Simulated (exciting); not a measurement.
# CoO: what the fields show

```xyz
4
Lattice="3.0160 0.0000 0.0000 0.0000 3.0160 0.0000 0.0000 0.0000 4.2145" Properties=species:S:1:pos:R:3 pbc="T T T"
Co    0.0000    0.0000    0.0000
Co    1.5080    1.5080    2.1072
O     0.0000    0.0000    2.1072
O     1.5080    1.5080    0.0000
```

Space group I4/mmm; spin-polarised.

These are results of Kohn-Sham DFT of a periodic cell, RGE2, all-electron LAPW+lo, shipped species files (exciting), not measurements.

The calculation treats all electrons.

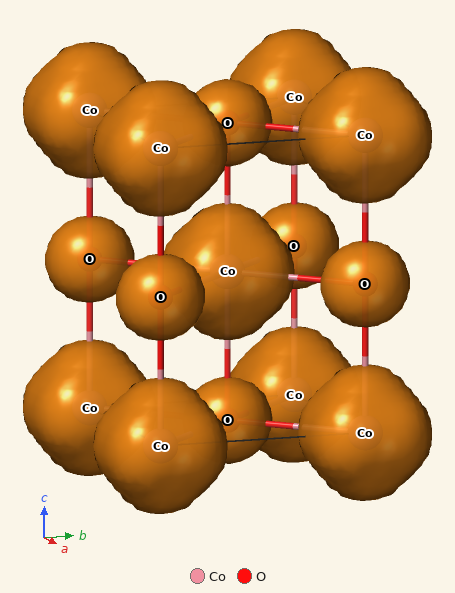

Figure 1. Isosurface of the spin density (up minus down) at +0.1 e/Å³ (orange), seen slightly off an axis. Sticks mark near contacts.

Q: Where is the spin, and how is it ordered?

A: The spin density sits on Co: +2.5 μB (×2) in one cell of 4 atoms, with smaller moments on O (up to +0.29 μB): parallel moments, as they must be, since the calculation's own cell holds one magnetic site. The cell of the calculation (2 atoms) carries 2.9 μB of net spin moment.

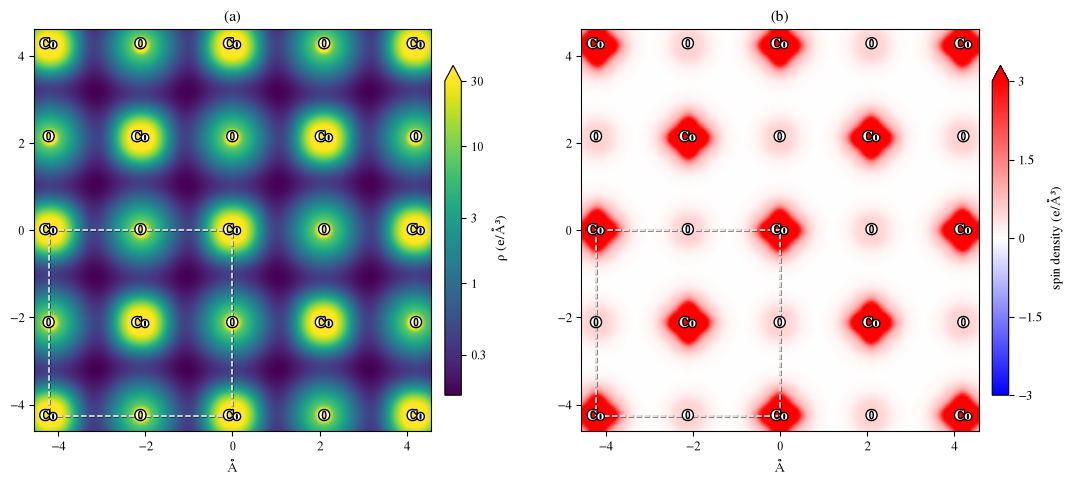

Figure 2. (a) total electron density; (b) magnetisation density (up minus down) on the (110) plane of the conventional cell.

Q: Read the bonding off the picture.

A:
- The section cuts through Co and O sites.
- Co–O (2.11 Å): ρ at the midpoint is about 0.44 e/Å³.
- Between the atoms the lowest density in this plane is 0.15 e/Å³.

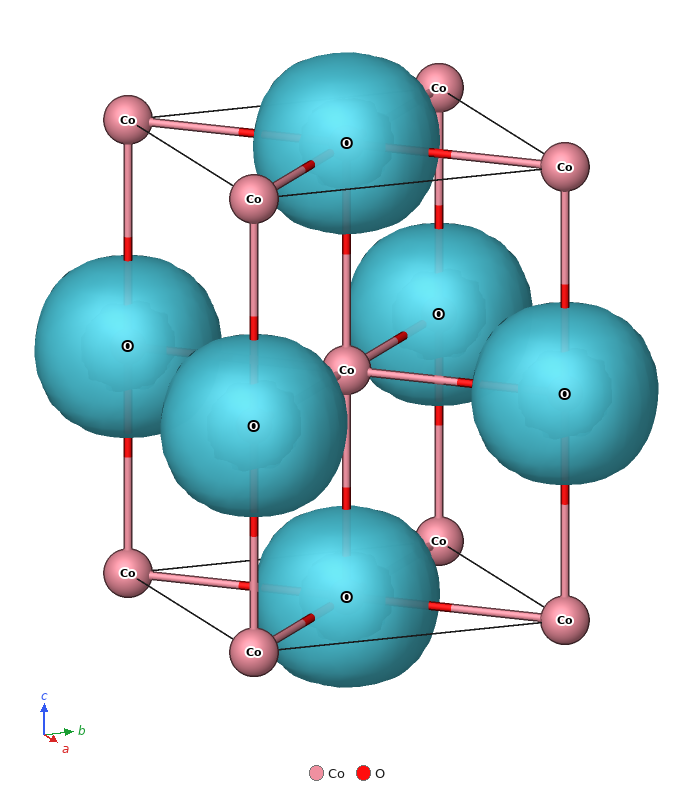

Figure 3. Isosurface of the electron localisation function at 0.65 (cyan), seen at an oblique angle. Core shells and regions of very low density are left out. Sticks mark near contacts.

Q: Describe the localisation domains.

A: At this value the surface marks out two regions wrapped around O (the valence shell of each), counted in one cell of 4 atoms. Any copies at cell faces, edges or corners count once. Profiles from the grid: Co–O (2.11 Å): the ELF peaks at about 0.85 in the valence shell of O, 0.6 Å from its nucleus, and drops to about 0.10 between the two atoms (no shared electron pair shows on this line).

Time and hardware: the exciting run behind this (2 atoms in its input) needed 5.5 min (wall time) on one thread of Arm Neoverse V2. The command was `OMP_NUM_THREADS=1 exciting_smp`. The host was shared with other jobs.
